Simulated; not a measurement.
# The vacancy V_O in ZnO (P6_3mc) at charge +1, part 2 of 2

Aim: the structure, spin and electronic states of V_O in ZnO (P6_3mc) with charge +1. The model is a cell of 72 host atoms with 1 O taken out.

Plane-wave PAW DFT, r2SCAN; relaxation and single points of a defect supercell at fixed charge in a uniform background.

So far: The starting structure; Geometry, r2SCAN.

**2. Geometry, r2SCAN (continued)**

Level of this step: plane-wave PAW DFT, r2SCAN; relaxation of all atoms of a defect supercell at fixed charge in a uniform background; PAW set soft_1.

Relaxation path:

```tsv
step	energy less that of the first step (eV)	largest force component (eV/Å)
1	0.0000	1.3010
2	-0.7928	0.7321
3	-1.3494	0.1246
4	-1.3644	0.0430
5	-1.3654	0.0128
```

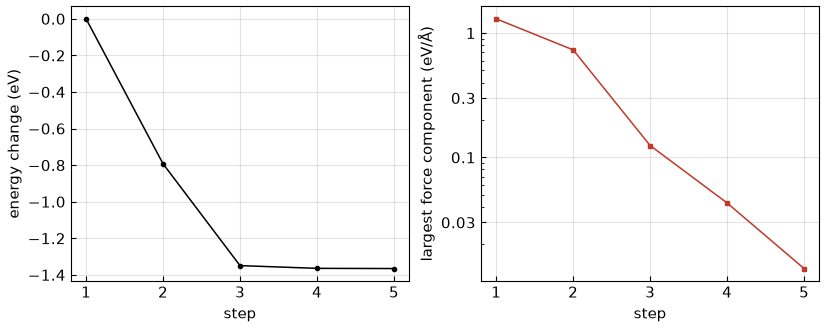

Energy and largest force along the relaxation.

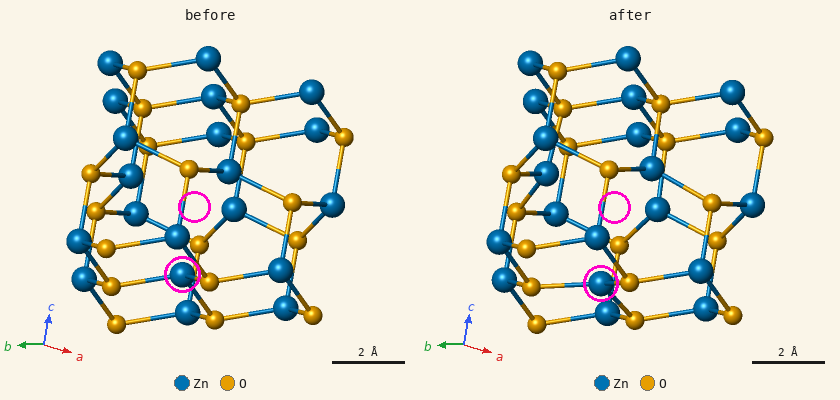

Before and after: the atoms that start within 5 Å of the centre. Zn33, which moves most, is ringed if it is among them. A ring with no atom in it marks the empty centre.

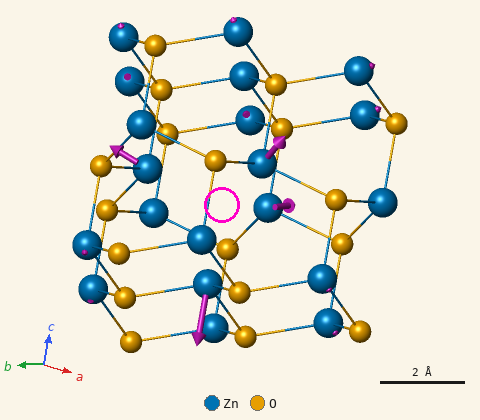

Displacements in the relaxation from the typed sites near the centre, exaggerated, the mean shift taken out; the longest in the cell stands for 0.25 Å. A ring marks the centre wherever it is empty.

The atoms that moved most (Å, from the sites as typed, ahead of the random displacement, the mean shift of all atoms taken out):

```tsv
atom	dx	dy	dz	length
Zn33	0.000	0.000	-0.255	0.255
Zn61	0.138	0.081	0.071	0.176
Zn30	-0.002	-0.159	0.069	0.173
Zn37	-0.125	0.072	0.064	0.158
Zn34	-0.022	0.012	-0.037	0.044
Zn26	-0.003	-0.019	-0.036	0.041
Zn57	0.015	0.012	-0.035	0.039
Zn60	0.021	-0.013	0.016	0.029
```

The largest force component ends at 0.0128 eV/Å, within the tolerance of 0.02 eV/Å. The energy fell by 1.37 eV, counted from the randomly displaced start.

Neighbours of the ideal centre at the end:

```tsv
atom	distance (Å)
Zn37	2.158
Zn61	2.169
Zn30	2.171
Zn33	2.269
O63	3.261
O32	3.261
O39	3.262
O59	3.264
O28	3.268
O35	3.271
O58	3.273
O27	3.276
O66	3.276
O42	3.279
Zn36	3.279
O11	3.282
```

**3. Single point**

The relaxed structure is kept and the sampling changed to a 2×2×2 shifted mesh. This run also reports how far each state near the gap is spread, and the spin density at the nuclei.

The sampling is now a 2×2×2 shifted mesh.

Input file qp1_M1.point/input.yaml:

```yaml
crystal:
  checkpoint: "../qp1_M1.relax.run"
  host: checkpoint
total_charge: 1
basis:
  ecutwfc: 500
  xc_grid: 2
hamiltonian:
  xc: r2scan
  pseudopotentials: { kind: paw, paw: { folder: soft_1 } }
kpoints:
  mp_grid: { grid: [2, 2, 2], shift: [0.5, 0.5, 0.5] }
magnetization:
  spin_polarized: true
  initial_magnetization: 1
  spin_locking: { lock_magnetization: hard }
scf:
  occupations: { method: fermi_dirac, width: 0.01 }
  max_iter: 80
output:
  forces: true
  eigenvalues: true
  charged_corrections:
    epsilon: [5.3, 5.3, 5.34]
    static_epsilon: [10.07, 10.07, 10.93]
    defect_position: [0.555556, 0.444444, 0.439946]
  eigenstates: { localisation: true }
  populations: true
  efg: {}
  band_densities: [{ bands: [v1, v1] }, { bands: [c1, c1] }]
  write_density: true
  write_potential: true
  volumetric_format: npy
  elf: true
checkpoint:
  read: "../qp1_M1.relax.run"
  write: "../qp1_M1.point.run"
  compress: false
  write_wavefunctions: false
  write_every: 100000
```

Started as:

```console
> dft run input.yaml --threads 4 --pin off --max-ram 15073MiB --backend cpu --events-out ev --progress --plain --runs-dir out
```

Numbers of over 12 decimals in the logs are rounded to 6 here.

Log:

```text
[...]
crystal.checkpoint: the structure is that of <dir>, a `relax` run, at its step 5: its result, under r2scan at a charge of 1 e; 71 atoms read, 0 with a starting moment; crystal.structure_sha256 for this input is
[...]
Crystal: 71 atoms, lattice volume = 889.086 Å³
Basis set: ecut = 500 eV, 22617 PW (Γ), exchange–correlation on 144×144×160 points (8 copies of the dense FFT grid, shifted against one another)
Bands: 392, of which v1, the nominal top of the filled ones, is band 321 counted from 1 (320 counted from 0)
Symmetry: 1 space group operations
[...]
k-points: 4 of 8 (time reversal used)
[...]
Stability of the state it starts from, as read at its close in the collinear treatment: not read, because the mixer in use, unlike msr1, does not test its closes by its own steps (another_mixer); its run was given moments
Starting moments: Σ|m| = 1 μB on 71 of 71 sites; this step starts from the density that it was given
[...]
SCF iter  11: F=-139653.702993 eV  HF=-139653.702993 eV  |F-HF|=1.44e-8  |Δ(HF+E_count)|=   1.55e-8  Δρ=7.49e-7 (↑6.32e-7 ↓7.49e-7)  dr2=1.29e-8  dr2_τ=6.59e-11  dr2_m=4.76e-10  M=1.000 μB ∫|m|=1.072 μB  ethr=9.73e-12  ⟨swp⟩=7.5  Hψ=18403  notcnv=0
SCF 1 converged in 11 iterations: F = -139653.702993 eV  dr2 = 1.29e-8
[...]
this state was not tested for a lower state beside it, because the mixer in use, unlike msr1, does not test its closes by its own steps (another_mixer; see scf.mixing.algorithm and scf.lower_state_search)
SCF converged after 11 iterations
Magnetization: 1.0000 μB (321.0000 up, 320.0000 down)
Absolute magnetization: 1.0861 μB (∫|ρ↑−ρ↓|, with the PAW one-centre terms)
[...]
Per-site moments (μB) at R_I (Å): [(0.000223478, 0.820628), (0.000418319, 0.822370), (0.023010, 0.805270), [... 68 left out ...]
Free energy (F): -139653.702993 eV
[...]
Internal energy: -139653.702993 eV  (E = F + TS)
E sigma→0 (E₀):  -139653.702993 eV
Fermi energy:    7.527146 (↑ 7.913636, ↓ 6.903810) eV
[...]
--- Forces (eV/Å), atoms counted from 1 ---
  atom   1  Zn    -0.01890182    -0.00736852    -0.00461368
  atom   2  Zn     0.00841399    -0.00610863     0.00609958
  [... 25 atoms left out ...]
  atom  28  O      0.00642021     0.02768515     0.02195015
  [... 1 atom left out ...]
  atom  30  Zn    -0.00068704    -0.07036315     0.01901321
  [... 1 atom left out ...]
  atom  32  O      0.00900587     0.00962921    -0.02824229
  atom  33  Zn     0.00155331    -0.00167472    -0.08320213
  [... 1 atom left out ...]
  atom  35  O      0.01821852    -0.01677275     0.02612549
  [... 1 atom left out ...]
  atom  37  Zn    -0.07470467     0.04499802     0.02727696
  [... 1 atom left out ...]
  atom  39  O      0.02341090    -0.00834127    -0.03483143
  [... 19 atoms left out ...]
  atom  59  O     -0.02213919    -0.01715766     0.01508284
  [... 1 atom left out ...]
  atom  61  Zn     0.05869026     0.03583399     0.01464192
  [... 1 atom left out ...]
  atom  63  O     -0.00467500    -0.01369288    -0.03214352
  [... 8 atoms left out ...]
  max |Σ_I F_I| component: 3.01e-2 eV/Å
--- PAW observables at the nuclei: V_zz in 10²¹ V/m², potentials from the cell's mean, atoms counted from 1 ---
  [... 54 lines on atoms farther from the defect left out ...]
  atom  28  O  V_zz =    +1.262432   η = 0.1959   by run symmetry: allowed
            electrostatic potential = -623.023033 V   contact ρ = 2155.855617 e/Å³   contact ρ_s (e/Å³): all electrons +0.181688, valence +0.213412
  [... 2 lines on atoms farther from the defect left out ...]
  atom  30  Zn V_zz =   +12.646148   η = 0.0250   by run symmetry: allowed
[...]
atom  32  O  V_zz =    +1.000829   η = 0.7163   by run symmetry: allowed
[...]
atom  33  Zn V_zz =   +14.449728   η = 0.0008   by run symmetry: allowed
[...]
atom  35  O  V_zz =    +1.280672   η = 0.1934   by run symmetry: allowed
[...]
atom  37  Zn V_zz =   +12.319195   η = 0.0271   by run symmetry: allowed
[...]
atom  39  O  V_zz =    +0.996097   η = 0.6922   by run symmetry: allowed
[...]
atom  59  O  V_zz =    +1.268159   η = 0.1885   by run symmetry: allowed
[...]
atom  61  Zn V_zz =   +12.692220   η = 0.0242   by run symmetry: allowed
[...]
atom  63  O  V_zz =    +0.999902   η = 0.7190   by run symmetry: allowed
[...]
F Makov-Payne    = n/a  (the rows are of the electrons' constant alone; dft place-levels tells what screens the charge)
[...]
--- Band table (eV; the first three rows and the last of 8) ---
[...]
[... further k-points left out ...]
--- Löwdin populations: 71 sites ---
  site symbol       q [e]    m [muB]
     0     Zn     10.5241     0.0014
     1     Zn     10.5255     0.0010
  [... 25 atoms left out ...]
    27      O      7.2971     0.0213
  [... 1 atom left out ...]
    29     Zn     10.6666     0.1037
  [... 1 atom left out ...]
    31      O      7.2967     0.0259
    32     Zn     10.6371     0.0700
  [... 1 atom left out ...]
    34      O      7.2972     0.0215
  [... 1 atom left out ...]
    36     Zn     10.6719     0.1099
  [... 1 atom left out ...]
    38      O      7.2969     0.0265
  [... 19 atoms left out ...]
    58      O      7.2971     0.0212
  [... 1 atom left out ...]
    60     Zn     10.6659     0.1028
  [... 1 atom left out ...]
    62      O      7.2967     0.0258
  [... 8 atoms left out ...]
  spilling = 0.009320 (of n_electrons = 641.000000)
--- Band densities, each state counted as filled ---
  window                                       electrons  max residual (eV)  cut levels
  bands: [v1, v1]                    1.000000 + 1.000000             2.4e-4           0
  bands: [c1, c1]                    1.000000 + 1.000000             2.8e-4           0
```

The job ended after 8.1 min (4 threads of Arm Neoverse V2, shared host; peak memory 8.5 GiB; 32 min of CPU time).

The column dr2 measures how far the density is from self-consistency, as an energy; F and HF (Harris–Foulkes) agree once it is small.

Under r2SCAN at a 2×2×2 shifted mesh the largest force component on this structure is 0.08 eV/Å.

States next to the filling edge at the first k-point, on the run's own zero (eigenstates.tsv). The participation number counts the atoms that a state is spread over, of 71; bands count from 0.

```tsv
spin	band	energy (eV)	occupation	participation	largest share on	share
down	314	5.721	1.00	46.3	O71	0.05
down	315	5.779	1.00	53.1	O15	0.04
down	316	5.796	1.00	52.6	O62	0.04
down	317	5.799	1.00	51.1	O31	0.04
down	318	5.928	1.00	53.4	O50	0.03
down	319	5.998	1.00	50.4	O23	0.04
down	320	8.058	0.00	18.1	Zn37	0.12
down	321	8.918	0.00	55.8	Zn61	0.05
down	322	9.462	0.00	55.5	Zn37	0.05
down	323	9.550	0.00	51.6	Zn33	0.05
down	324	10.131	0.00	55.7	Zn18	0.04
up	315	5.766	1.00	52.5	O15	0.04
up	316	5.786	1.00	51.4	O62	0.03
up	317	5.788	1.00	50.9	O31	0.04
up	318	5.916	1.00	52.9	O50	0.03
up	319	5.987	1.00	49.3	O23	0.04
up	320	7.358	1.00	13.0	Zn37	0.14
up	321	8.798	0.00	64.1	Zn61	0.04
up	322	9.415	0.00	52.7	Zn37	0.06
up	323	9.485	0.00	49.4	Zn33	0.05
up	324	10.076	0.00	55.9	Zn18	0.04
up	325	10.310	0.00	30.7	Zn33	0.10
```

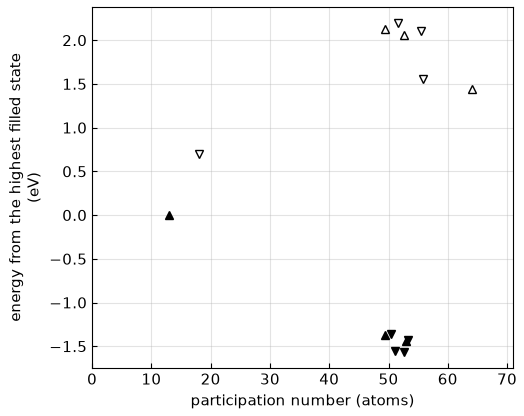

States next to the filling edge at the first k-point: energy against spread. Filled marks are occupied, open marks empty; triangles up and down are the spins.

Under r2SCAN at the first k-point of a 2×2×2 shifted mesh, the highest filled state is spin up, spread over 13 of 71 atoms, and the lowest empty one, 0.70 eV above it, is spin down, spread over 18 of 71 atoms.

Valence electrons by atom (Löwdin), nearest atoms first, with the excess over far atoms of the same element, which can also hold differences between inequivalent host sites (the log counts sites from 0):

```tsv
atom	distance from the centre (Å)	electrons	excess
Zn37	2.16	10.672	0.144
Zn61	2.17	10.666	0.138
Zn30	2.17	10.667	0.139
Zn33	2.27	10.637	0.110
O63	3.26	7.297	-0.006
O32	3.26	7.297	-0.006
O39	3.26	7.297	-0.005
O59	3.26	7.297	-0.005
```

The atoms' spheres hold 0.42 of the 1 μB, none over 0.03 μB.

Contact couplings A = (2/3) μ0 ge μB gN μN ρs / (2S h), for each element's most abundant magnetic isotope:

```tsv
atom	isotope	distance from the centre (Å)	contact spin density (e/Å³)	A (MHz)
Zn37	67Zn	2.16	2.04	84.8
Zn30	67Zn	2.17	1.82	75.7
Zn61	67Zn	2.17	1.80	74.7
Zn33	67Zn	2.27	0.790	32.8
O39	17O	3.26	0.254	-22.8
O32	17O	3.26	0.245	-22.0
O63	17O	3.26	0.243	-21.9
O11	17O	3.28	0.231	-20.7
O42	17O	3.28	0.230	-20.7
O27	17O	3.28	0.223	-20.1
```

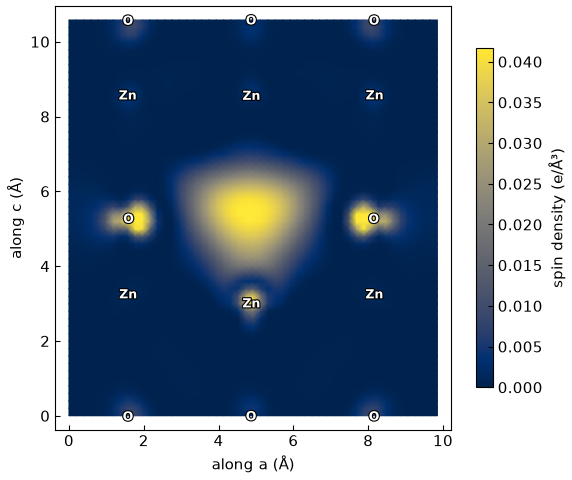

Spin density in the ac plane at fractional y = 0.444, through the centre, with atoms of Zn and O within 0.45 Å of it.

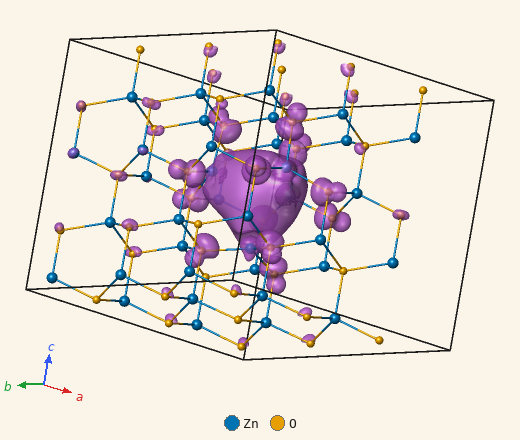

Surface of spin density = 0.0061 e/Å³, which holds about 70 % of the integral of its size.

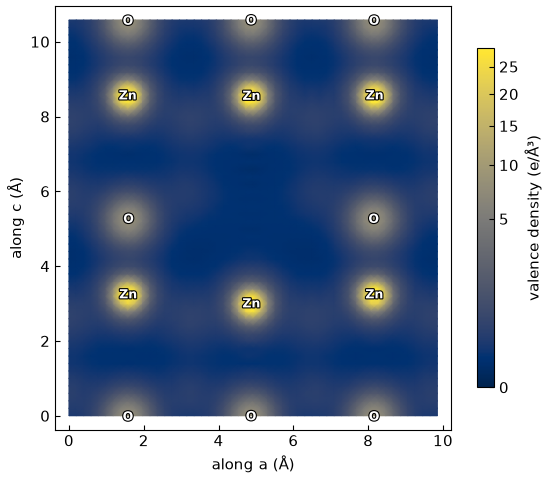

Valence density in the ac plane at fractional y = 0.444, through the centre, with atoms of Zn and O within 0.45 Å of it. It is the smooth field of the valence electrons, not physical close to the nuclei. The colour scale is stretched toward low values.

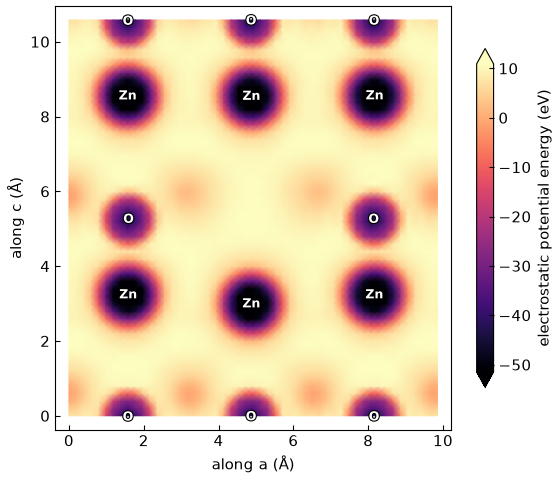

Electrostatic potential energy in the ac plane at fractional y = 0.444, through the centre, with atoms of Zn and O within 0.45 Å of it. With pseudopotentials it is smooth inside the atoms' cores, unlike the true potential.

From the caveats of place-levels on the r2SCAN run of this state at a 2×2×2 shifted mesh, each cut to its opening words:

- charge +1 (1 μB): it parts from the run at its places by a charge that spreads by about 1.7 Å along one vector (1.5 Å or more is wide), by its potential at epsilon [5.3, 5.3, [...]
- charge +1 (1 μB): flagged: stability check not made

**4. Outcome**

```
charge                                                                 : +1
total moment                                                           : 1.00 μB, locked in the input
energy gained in the first finished relaxation of this state as set up : 1.37 eV, from the randomly displaced start
largest displacement from the ideal sites                              : 0.25 Å
atoms nearest to the centre                                            : Zn 2.16, Zn 2.17, Zn 2.17, Zn 2.27, O 3.26, O 3.26, O 3.26, O 3.26, O 3.27, O 3.27, O 3.27, O 3.28, O 3.28, O 3.28 Å
highest filled state at the first k-point                              : spin up, spread over 13 of 71 atoms
lowest empty state at the first k-point                                : 0.70 eV above it, spin down, spread over 18 of 71 atoms
largest contact hyperfine coupling                                     : 85 MHz (67Zn, Zn37)
```

**Reading.** At charge +1 the cell relaxes by 1.37 eV from its start (a figure that depends in part on that start) in its first finished relaxation; after the last one (r2SCAN) atoms stand up to 0.25 Å from the ideal sites; at the first k-point the highest filled state is spread over 13 of 71 atoms and the lowest empty one lies 0.70 eV above it. place-levels (r2SCAN) holds charge +1 at 1 μB, and puts (+2/+1) at 1.32 eV (no change of the lowest state) and (+1/0) at 0.93 eV (no change of the lowest state) above the valence top, with a gap of 1.17 eV. The energy fell by 1.365 eV from the randomly displaced start; against the sites as typed, Zn33 ends farthest off, by 0.25 Å, once the mean shift is taken out. Against a neutral run at the same places, place-levels reads the difference in charge as wide (1.75 Å where it is widest against the cell, wide from 1.48 Å); the carrier so read can be that of either run. Limits: r2SCAN makes the gap too small and tends to spread out bound carriers.

[Logs are printed without paths, hosts, clocks, repeated set-up lines and the standing remarks that a program may print on its own settings, such as how far it seeks lower states.]

[Hosts, paths, dates, database ids (printed as entryN), source tags and the programs' standing remarks are cut or masked in the printed files.]

[A defect's name tells the site on which it was built; relaxed atoms can leave that site.]

[For some hosts the program warned that the k-mesh of the response run may be too coarse for force constants and the static dielectric constant; such warnings are not shown here.]
